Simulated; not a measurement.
# CO on a W(110) slab cut from the Im-3m phase: a line through an energy map, part 2 of 2

Aim: follow the energy of CO on a W(110) slab cut from the Im-3m phase (12 atoms of substrate and one adsorbate in a 2 × 2 cell) along one coordinate, height of C13 above the plane of W9, with the other held at position of C13 along the diagonal of the surface cell, from above W9 = 1.59 Å.

DFT PBE, scalar-relativistic, plane waves, PAW.

### 10 Changed: hubbard.sites [{species: W, l: d, u_eff: 4.0}], hubbard.double_counting amf

The COD cell was measured well above room temperature, so it is larger than a cold one.

input.yaml

```yaml
crystal:
  lattice:
    - [5.5140853208, 0.0, 0.0]
    - [-1.8380284403, 5.1987294965, 0.0]
    - [0.0, 0.0, 22.506005068]
  atoms:
    - { symbol: W, position: [0.25, 0.25, 0.177730343] }
    - { symbol: W, position: [0.25, 0.75, 0.177730343] }
    - { symbol: W, position: [0.75, 0.25, 0.177730343] }
    - { symbol: W, position: [0.75, 0.75, 0.177730343] }
    - { symbol: W, position: [0.0, 0.0, 0.2745058807] }
    - { symbol: W, position: [0.0, 0.5, 0.2745058807] }
    - { symbol: W, position: [0.5, 0.0, 0.2745058807] }
    - { symbol: W, position: [0.5, 0.5, 0.2745058807] }
    - { symbol: W, position: [0.25, 0.25, 0.3712789117] }
    - { symbol: W, position: [0.25, 0.75, 0.3712789117] }
    - { symbol: W, position: [0.75, 0.25, 0.3712789117] }
    - { symbol: W, position: [0.75, 0.75, 0.3712789117] }
    - { symbol: C, position: [0.5, 0.5, 0.557451446] }
    - { symbol: O, position: [0.5, 0.5, 0.6085489196] }
basis:
  ecutwfc: 420
kpoints:
  mp_grid: { grid: [5, 5, 1] }
hamiltonian:
  xc: pbe
  hubbard: { sites: [{ species: W, l: d, u_eff: 4.0 }], double_counting: amf }
scf:
  occupations: { method: gaussian, width: 0.1 }
output:
  forces: true
  eigenvalues: true
efield:
  axis: 3
  dipole_correction: true
  ramp_width: 0.04
```

On the command line:

```console
$ dft run input.yaml --threads 4 --pin off --max-ram 12288MiB --backend cpu --events-out ev --progress --plain --runs-dir out
```

What it wrote:

```text
Warning: RAYON_NUM_THREADS=4 ignored (pool sized by the plan → 4); use --threads N
W: projections on atomic orbitals take those of the free atom [Kr 4d10 4f14] 5s2 5p6 5d4 6s2, of charge +0.00 (hamiltonian.pseudopotentials.projection_atoms); the dataset's partial waves leave at most 6.5e-5 of an orbital's norm unspanned inside its sphere
C: projections on atomic orbitals take those of the free atom [He] 2s2 2p2, of charge +0.00 (hamiltonian.pseudopotentials.projection_atoms); the dataset's partial waves leave at most 3.7e-9 of an orbital's norm unspanned inside its sphere
O: projections on atomic orbitals take those of the free atom [He] 2s2 2p4, of charge +0.00 (hamiltonian.pseudopotentials.projection_atoms); the dataset's partial waves leave at most 1.9e-8 of an orbital's norm unspanned inside its sphere
Engine: dft, aarch64-unknown-linux-gnu
Pseudopotentials: kind: paw
Pseudopotential: W, paw, valence charge 14, recommended cutoff 420 eV (normal), W.paw
Pseudopotential: C, paw, valence charge 4, recommended cutoff 420 eV (normal), C.paw
Pseudopotential: O, paw, valence charge 6, recommended cutoff 420 eV (normal), O.paw
Functional definition: PBE
  parameter kappa = 0.804
  parameter beta = 0.06672455060314922
  exchange = pbe_x(kappa = kappa, mu = beta*pi^2/3)
  correlation = pbe_c(beta = beta)
Crystal: 14 atoms, lattice volume = 645.162 Å³
Basis set: ecut = 420 eV, 12587 PW (Γ), exchange–correlation on 80×80×320 points (8 copies of the dense FFT grid, shifted against one another)
Bands: 107, of which v1, the nominal top of the filled ones, is band 89 counted from 1 (88 counted from 0)
Symmetry: 4 space group operations
Space group: Cmm2 (ITA 35), of the structure as read, at distance tolerance 8.6e-5 Å
k-points: 9 of 25
Non-local potential: W, projectors of the file, l = 0: 3, l = 1: 2, l = 2: 2, l = 3: 1
Non-local potential: C, projectors of the file, l = 0: 2, l = 1: 2, l = 2: 1
Non-local potential: O, projectors of the file, l = 0: 2, l = 1: 2, l = 2: 1
PAW form: soft (Blöchl's): semilocal exchange-correlation on the pseudo side does not see the compensation charge
PAW one-centre angular grid: W, 590 points (default); XC on 64 Gauss nodes
PAW one-centre angular grid: C, 110 points (default); XC on 64 Gauss nodes
PAW one-centre angular grid: O, 110 points (default); XC on 64 Gauss nodes
Initial wavefunctions: pseudopotential atomic-orbital guess
Functional: x = pbe(κ = 0.804, μ = 0.2195149727645171), c = pbe(β = 0.06672455060314922)
SCF iter   1: F=—  HF=-125428.699894 eV  |F-HF|=—  |Δ(HF+E_count)|=         —  Δρ=4.47e-2  dr2=3.58e1  ethr=3.10e-3  p=-0.000 e·Å  D=-1.83e-7 V/Å  ΔV_dip=0.00 eV  dr2_dipole=1.23e-3  V_vac-E_F(+/−)=6.97/6.97 eV  ⟨swp⟩=9.2  Hψ=4699  notcnv=0
efield: sawtooth ramp at fractional position 0.8731 (placed from the atoms, in the widest stretch of the axis that holds none; the zero of the levels goes with the place), width 0.0400; the density the first Hamiltonian is built on has a dipole p = -0.000 e·Å; the dipole correction subtracts the counter field D = -1.83e-7 V/Å, which shifts the + side's vacuum level by +0.00 eV against the − side's; the planar-averaged density in the ramp window peaks in size at 7.9e-6 e/Å³
preconditioner: auto → LDOS  [metal: Δε(μ)=0.044 eV  Ē_g=5.133 eV  σ=0.100 eV  W_gap=0.24  n_scr=106 (ndim 8)  ℏωp=13.1 eV  f_vac=0.560  D(μ)=12.87/eV (n_scr^D=74)  β→1.0]
SCF iter   2: F=—  HF=-125427.608603 eV  |F-HF|=—  |Δ(HF+E_count)|=    1.09e0  Δρ=4.81e-2  dr2=1.84e1  ethr=3.10e-3  p=-0.108 e·Å  D=-3.02e-2 V/Å  ΔV_dip=0.68 eV  dr2_dipole=1.73e-1  V_vac-E_F(+/−)=6.33/5.65 eV  ⟨swp⟩=4.4  Hψ=2402  notcnv=0  defer=82
SCF iter   3: F=—  HF=-125433.269937 eV  |F-HF|=—  |Δ(HF+E_count)|=    5.66e0  Δρ=7.04e-2  dr2=3.12e1  ethr=3.10e-3  p=0.573 e·Å  D=1.61e-1 V/Å  ΔV_dip=-3.62 eV  dr2_dipole=4.00e-1  V_vac-E_F(+/−)=1.44/5.06 eV  ⟨swp⟩=4.7  Hψ=2347  notcnv=0  defer=97
SCF iter   4: F=—  HF=-125424.479888 eV  |F-HF|=—  |Δ(HF+E_count)|=    8.79e0  Δρ=9.97e-3  dr2=1.14e0  ethr=3.10e-3  p=0.118 e·Å  D=3.31e-2 V/Å  ΔV_dip=-0.75 eV  dr2_dipole=5.32e-3  V_vac-E_F(+/−)=4.16/4.91 eV  ⟨swp⟩=4.2  Hψ=2137  notcnv=0  defer=82
SCF iter   5: F=—  HF=-125424.485824 eV  |F-HF|=—  |Δ(HF+E_count)|=   5.94e-3  Δρ=1.05e-2  dr2=9.71e-1  ethr=6.42e-4  p=-0.099 e·Å  D=-2.77e-2 V/Å  ΔV_dip=0.62 eV  dr2_dipole=2.54e-2  V_vac-E_F(+/−)=5.28/4.65 eV  ⟨swp⟩=3.4  Hψ=1783  notcnv=0  defer=77
SCF iter   6: F=—  HF=-125424.317354 eV  |F-HF|=—  |Δ(HF+E_count)|=   1.68e-1  Δρ=3.55e-3  dr2=9.06e-2  ethr=5.46e-4  p=0.008 e·Å  D=2.14e-3 V/Å  ΔV_dip=-0.05 eV  dr2_dipole=1.28e-3  V_vac-E_F(+/−)=4.59/4.64 eV  ⟨swp⟩=2.0  Hψ=1460  notcnv=0  defer=80
SCF iter   7: F=—  HF=-125424.306512 eV  |F-HF|=—  |Δ(HF+E_count)|=   1.08e-2  Δρ=1.24e-3  dr2=1.04e-2  ethr=5.09e-5  p=0.019 e·Å  D=5.38e-3 V/Å  ΔV_dip=-0.12 eV  dr2_dipole=1.77e-4  V_vac-E_F(+/−)=4.53/4.65 eV  ⟨swp⟩=2.0  Hψ=1336  notcnv=0  defer=81
SCF iter   8: F=—  HF=-125424.305593 eV  |F-HF|=—  |Δ(HF+E_count)|=   9.19e-4  Δρ=4.65e-4  dr2=1.24e-3  ethr=5.84e-6  p=0.035 e·Å  D=9.85e-3 V/Å  ΔV_dip=-0.22 eV  dr2_dipole=1.29e-5  V_vac-E_F(+/−)=4.44/4.67 eV  ⟨swp⟩=3.0  Hψ=1283  notcnv=0  defer=81
SCF iter   9: F=—  HF=-125424.305447 eV  |F-HF|=—  |Δ(HF+E_count)|=   1.46e-4  Δρ=1.68e-4  dr2=1.48e-4  ethr=6.94e-7  p=0.033 e·Å  D=9.26e-3 V/Å  ΔV_dip=-0.21 eV  dr2_dipole=4.22e-7  V_vac-E_F(+/−)=4.47/4.67 eV  ⟨swp⟩=2.9  Hψ=1442  notcnv=0  defer=81
SCF iter  10: F=—  HF=-125424.305459 eV  |F-HF|=—  |Δ(HF+E_count)|=   1.18e-5  Δρ=5.91e-5  dr2=3.32e-5  ethr=8.34e-8  p=0.033 e·Å  D=9.17e-3 V/Å  ΔV_dip=-0.21 eV  dr2_dipole=5.26e-8  V_vac-E_F(+/−)=4.47/4.68 eV  ⟨swp⟩=2.7  Hψ=1367  notcnv=0  defer=81
SCF iter  11: F=—  HF=-125424.304991 eV  |F-HF|=—  |Δ(HF+E_count)|=   4.68e-4  Δρ=3.01e-5  dr2=5.96e-6  ethr=1.86e-8  p=0.032 e·Å  D=9.06e-3 V/Å  ΔV_dip=-0.20 eV  dr2_dipole=5.92e-8  V_vac-E_F(+/−)=4.47/4.68 eV  ⟨swp⟩=3.0  Hψ=1478  notcnv=0  defer=81
SCF iter  12: F=—  HF=-125424.304991 eV  |F-HF|=—  |Δ(HF+E_count)|=   3.35e-7  Δρ=1.07e-5  dr2=5.08e-7  ethr=3.35e-9  p=0.033 e·Å  D=9.13e-3 V/Å  ΔV_dip=-0.21 eV  dr2_dipole=1.06e-11  V_vac-E_F(+/−)=4.47/4.68 eV  ⟨swp⟩=2.9  Hψ=1280  notcnv=0  defer=81
SCF iter  13: F=—  HF=-125424.304992 eV  |F-HF|=—  |Δ(HF+E_count)|=   4.41e-7  Δρ=5.90e-6  dr2=1.77e-7  ethr=5.62e-11  p=0.033 e·Å  D=9.13e-3 V/Å  ΔV_dip=-0.21 eV  dr2_dipole=4.08e-10  V_vac-E_F(+/−)=4.47/4.68 eV  ⟨swp⟩=19.7  Hψ=5997  notcnv=0
SCF iter  14: F=-125424.304992 eV  HF=-125424.304992 eV  |F-HF|=8.38e-9  |Δ(HF+E_count)|=   1.14e-7  Δρ=3.77e-6  dr2=6.25e-8  ethr=5.62e-11  p=0.033 e·Å  D=9.13e-3 V/Å  ΔV_dip=-0.21 eV  dr2_dipole=3.88e-10  V_vac-E_F(+/−)=4.47/4.68 eV  ⟨swp⟩=5.1  Hψ=3313  notcnv=0
WARN: efield: at this solve's end the planar-averaged density reaches 1.14e-5 e/Å³ inside the ramp window [0.8287, 0.9576] (bound 1e-5 e/Å³); the window's nearer edge stands 4.95 Å from this solve's nearest atom along the axis. Its work functions, free energy, forces, stress, dipole, levels and responses can be off, and this figure does not tell by how much. A short vacuum, a low `basis.ecutwfc` or `basis.ecutrho_ratio` and negative occupations (`scf.occupations.method`) can put density there. See the manual's quickstart, § The vacuum guard
SCF 1 converged in 14 iterations: F = -125424.304992 eV  dr2 = 6.25e-8
SCF converged after 14 iterations
Free energy (F): -125424.304992 eV
Harris-Foulkes:  -125424.304992 eV  (|F-HF|=8.38e-9)
Internal energy: -125424.237181 eV  (E = F + TS)
E sigma→0 (E₀):  -125424.271087 eV
Entropy (-TS):   -0.067811 eV (-4.844 meV/atom)
Fermi energy:    3.836596 eV
Dipole field:    D = 0.009140 V/Å  (p = 0.032589 e·Å, saw-weighted, corrected)
Work function:   Φ+ = 4.4710 eV   Φ− = 4.6766 eV
Levels:          The Fermi level and band energies are counted from a zero that moves with the ramp; work functions are not
Vacuum region:   at the solve's end the planar-averaged density reaches 1.14e-5 e/Å³ inside the ramp window [0.8287, 0.9576] (bound 1e-5 e/Å³)
--- Per-component energies (eV) ---
  E_band       = -4142.700418
  E_kinetic    = 5627.184701
  E_local      = -172020.365932  (includes V_loc(G=0)·N_el)
  E_nonlocal   = 94.294432
  E_hartree    = 83345.056143
  E_xc         = -3303.740586
  E_vxc        = -2990.322914  (∫ρ·V_xc dr)
  E_hubbard    = -3.094714  (on-site DFT+U / exact-exchange correction)
  E_vhub       = -6.189389  (the Hubbard potential's part of the band-sum identity)
  E_paw        = -103006.978475  (= ΣΔE_a)
  E_vpaw       = -1541.101649  (= ΣTr[D̂ρ^β])
  E_aug_tail   = 0.001708  (compensation charges beyond the density's cutoff)
  E_efield     = 0.000149  (sawtooth field / dipole correction)
  E_vefield    = 3.699179  (∫n·V_field dr)
  E_ewald      = 63843.405393
  E_smearing   = -0.067811  (= −TS)
  E_closure    = 0.000000  (closes the sum)
  Σ components = -125424.304992   (vs F -125424.304992, Δ=0.00e0)
DFT+U double counting: amf (around mean field; hamiltonian.hubbard.double_counting)
--- Forces (eV/Å), atoms counted from 1 ---
  atom   1  W      0.00219331     0.00310180    -0.17357088
  atom   2  W     -0.00168992     0.00119495    -0.17461759
  atom   3  W      0.00168992    -0.00119495    -0.17461759
  atom   4  W     -0.00219331    -0.00310180    -0.17357088
  atom   5  W      0.00000000     0.00000000     0.01586635
  atom   6  W      0.00000000     0.00000000     0.00278531
  atom   7  W      0.00000000     0.00000000     0.00278531
  atom   8  W      0.00000000    -0.00000000    -0.00818057
  atom   9  W      0.01156761     0.01635907     0.17888393
  atom  10  W      0.00367285    -0.00259709     0.15240171
  atom  11  W     -0.00367285     0.00259709     0.15240171
  atom  12  W     -0.01156761    -0.01635907     0.17888393
  atom  13  C      0.00000000     0.00000000     1.57985901
  atom  14  O      0.00000000    -0.00000000    -1.55941311
  max |Σ_I F_I| component: 1.03e-4 eV/Å
--- Band table (eV; the first three rows and the last of 9) ---
  k-point 0: bands = ["-70.1070", "-70.0275", "-70.0274", "-69.9896", "-69.9549", "-69.9348", "-69.9062", "-69.9044", "-69.9042", "-69.9026", "-69.8500", "-69.8362", "-34.9913", "-34.9913", "-34.9678", "-34.9066", "-34.7642", "-34.7631", "-34.5988", "-34.5785", "-34.5315", "-34.5286", "-34.5278", "-34.5255", "-34.4369", "-34.3334", "-34.3290", "-34.2573", "-34.2491", "-34.2467", "-34.1366", "-34.0956", "-34.0948", "-34.0713", "-34.0203", "-33.8907", "-33.8593", "-33.8550", "-33.8427", "-33.8427", "-33.7099", "-33.6725", "-33.6718", "-33.6145", "-33.6016", "-33.6007", "-33.5777", "-33.5767", "-20.7998", "-5.9178", "-4.7932", "-3.4346", "-3.4301", "-2.5964", "-2.0026", "-1.8800", "-1.8798", "-1.5810", "-1.5801", "-1.5479", "-0.9059", "-0.7907", "-0.6953", "-0.6106", "-0.6104", "0.0481", "0.2992", "0.3640", "0.3659", "0.6935", "0.6983", "0.7233", "1.1214", "1.1232", "1.3117", "1.3172", "2.2289", "2.5625", "2.5736", "2.6777", "2.7648", "2.9437", "3.2432", "3.3887", "3.8361", "3.8413", "4.6121", "4.6771", "4.9006", "5.2487", "5.2516", "5.4567", "5.7212", "5.7347", "5.7792", "6.0608", "6.0643", "6.1542", "6.2042", "6.2070", "6.2130", "6.2454", "6.3127", "6.3190", "6.6975", "6.7203", "6.8317"]
  k-point 1: bands = ["-70.0994", "-70.0350", "-70.0239", "-69.9928", "-69.9500", "-69.9313", "-69.9098", "-69.9059", "-69.8995", "-69.8965", "-69.8545", "-69.8420", "-34.9629", "-34.9217", "-34.9206", "-34.8801", "-34.7409", "-34.7306", "-34.5987", "-34.5632", "-34.5397", "-34.5194", "-34.4784", "-34.4635", "-34.4485", "-34.3600", "-34.3433", "-34.2729", "-34.2384", "-34.2378", "-34.1472", "-34.0868", "-34.0811", "-34.0347", "-34.0139", "-33.9470", "-33.9000", "-33.8944", "-33.8560", "-33.8551", "-33.7386", "-33.7160", "-33.6844", "-33.6640", "-33.6606", "-33.6139", "-33.6032", "-33.6013", "-20.7997", "-5.9173", "-4.4563", "-3.4385", "-3.4322", "-2.2872", "-1.9815", "-1.6640", "-1.5566", "-1.4822", "-1.3062", "-1.2934", "-0.8963", "-0.6206", "-0.5519", "-0.5440", "-0.1740", "0.3374", "0.3779", "0.5055", "0.5204", "0.6446", "0.7438", "0.8094", "1.2790", "1.2964", "1.3338", "1.3711", "2.1386", "2.1528", "2.2161", "2.2219", "2.6585", "3.0733", "3.0948", "3.3832", "3.3974", "3.4431", "4.1217", "4.2128", "4.2936", "4.3879", "4.8124", "4.8682", "5.1997", "5.7606", "5.7859", "5.8318", "5.9402", "5.9666", "6.0293", "6.0702", "6.0711", "6.1688", "6.2923", "6.5177", "6.6621", "6.7098", "6.7130"]
  k-point 2: bands = ["-70.0795", "-70.0549", "-70.0141", "-70.0020", "-69.9373", "-69.9225", "-69.9219", "-69.9126", "-69.8849", "-69.8789", "-69.8675", "-69.8579", "-34.8935", "-34.8506", "-34.8090", "-34.7463", "-34.7306", "-34.6863", "-34.6308", "-34.5914", "-34.5634", "-34.5287", "-34.4386", "-34.3829", "-34.3738", "-34.3332", "-34.2935", "-34.2488", "-34.1922", "-34.1702", "-34.1413", "-34.1409", "-34.1028", "-34.0942", "-34.0197", "-33.9973", "-33.9788", "-33.9248", "-33.8826", "-33.8790", "-33.8533", "-33.8430", "-33.8059", "-33.7803", "-33.6451", "-33.6240", "-33.6230", "-33.6108", "-20.7997", "-5.9166", "-3.5755", "-3.4470", "-3.4328", "-2.5572", "-1.6348", "-1.3477", "-0.9437", "-0.8667", "-0.8230", "-0.7280", "-0.6689", "-0.6072", "-0.3107", "-0.0231", "0.4411", "0.4765", "0.6265", "0.6787", "0.7893", "0.8584", "1.0254", "1.1239", "1.1867", "1.5632", "1.5935", "1.6525", "1.7769", "1.8028", "1.9052", "2.1904", "2.2257", "2.4368", "2.5560", "2.6743", "2.7430", "2.8623", "3.1117", "3.5943", "3.6094", "3.8527", "4.1619", "4.2768", "4.5209", "4.7988", "4.8312", "5.2293", "5.4017", "5.7801", "5.8429", "5.8535", "5.9520", "6.0178", "6.1511", "6.1570", "6.2002", "6.3865", "6.3957"]
  k-point 8: bands = ["-70.0630", "-70.0267", "-70.0239", "-70.0238", "-69.9166", "-69.9008", "-69.8997", "-69.8978", "-69.8951", "-69.8932", "-69.8842", "-69.8706", "-34.7951", "-34.7833", "-34.7826", "-34.6988", "-34.6183", "-34.6171", "-34.6162", "-34.4216", "-34.3841", "-34.3839", "-34.3747", "-34.3277", "-34.3237", "-34.2989", "-34.2609", "-34.2342", "-34.2286", "-34.2278", "-34.2191", "-34.1967", "-34.0929", "-34.0927", "-33.9951", "-33.9817", "-33.9793", "-33.9787", "-33.9651", "-33.9649", "-33.9339", "-33.8853", "-33.8631", "-33.8593", "-33.8373", "-33.7869", "-33.7856", "-33.7598", "-20.7996", "-5.9157", "-3.4476", "-3.4418", "-3.1106", "-1.8519", "-1.0644", "-1.0616", "-0.9989", "-0.8529", "-0.4256", "-0.4080", "-0.4077", "-0.1564", "-0.0137", "0.3296", "0.3306", "0.8814", "0.8833", "0.8889", "0.8890", "1.0373", "1.3379", "1.3763", "1.9116", "2.0142", "2.0186", "2.0652", "2.0920", "2.0958", "2.1075", "2.2368", "2.4032", "2.4047", "2.7852", "2.7879", "2.8394", "3.2206", "3.2962", "3.3746", "3.3890", "3.5133", "3.6799", "3.6859", "3.8520", "3.8862", "4.3288", "4.4906", "4.7122", "4.8282", "4.9610", "5.1862", "5.1980", "5.2262", "5.2804", "5.6379", "5.7555", "5.7777", "5.9601"]
Occupation matrices written to <dir>
```

Wall time 35 s (4 threads of Arm Neoverse V1, shared host); peak memory 2 GiB.

```
    run     ending                                          energy change  gap (eV)  force (eV/Å)  cycles  time
 step 9  converged                                                      0      0.00          1.58       9  25 s
variant  converged  -132.3 meV/atom (U changed: no physical gain or loss)      0.00          1.58      14  35 s
```

Changing the Hubbard U moves the energy by -132.3 meV/atom. The U term adds an energy of its own, so the shift says nothing about which run is better. Cost: 14 SCF cycles against 9.

### 11 Results

What follows sums up all 2 parts.

```
height of C13 above the plane of W9 (Å)  step  energy (eV)  slope (eV per Å)  work function of the top face (eV)  dipole moment (e·Å)
                                   1.39     3         0.00             −1.57                                5.80               −0.148
                                   1.79     4         0.24              2.03                                5.62               −0.117
                                   2.19     5         1.13              2.00                                5.15               −0.042
                                   2.59     6         1.63              0.56                                4.72                0.026
                                   2.99     7         1.70             −0.06                                4.56                0.050
                                   3.49     8         1.64             −0.11                                4.58                0.045
                                   4.19     9         1.60             −0.02                                4.64                0.034
```

Energies count from the lowest point of the line. Slopes come from the forces (and the stress, where the cell changes), not from differences of energies.

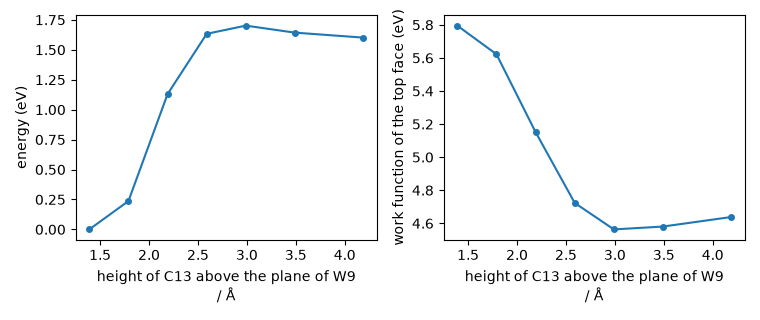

Energy and work function of the top face along the line.

```
                                                                                                           run          outcome
step 10, run with hubbard.sites [{species: W, l: d, u_eff: 4.0}], hubbard.double_counting amf (against step 9)  -132.3 meV/atom
```

**Reading.** The lowest point computed is at the end of the line, 1.39 Å, but the slope there points inward, so the minimum lies between it and the next point. The highest point computed, at 2.99 Å, lies 1.70 eV above the lowest. This is one cut through a surface in two coordinates; the map's lowest point lies off it. The host is rigid and the atom is kept to this plane, so wells and barriers of the map are not those of diffusion. The runs have no spin polarisation; an open-shell atom or a torn bond's fragment regains its moment more than about 2.3 Å from its partners, so points where that holds lie too high, by up to some tenths of an eV; an intact closed-shell molecule is not affected. Spin-orbit coupling is left out for W. The final runs have no spin polarisation, so no magnetic state was tried and one may lie lower.
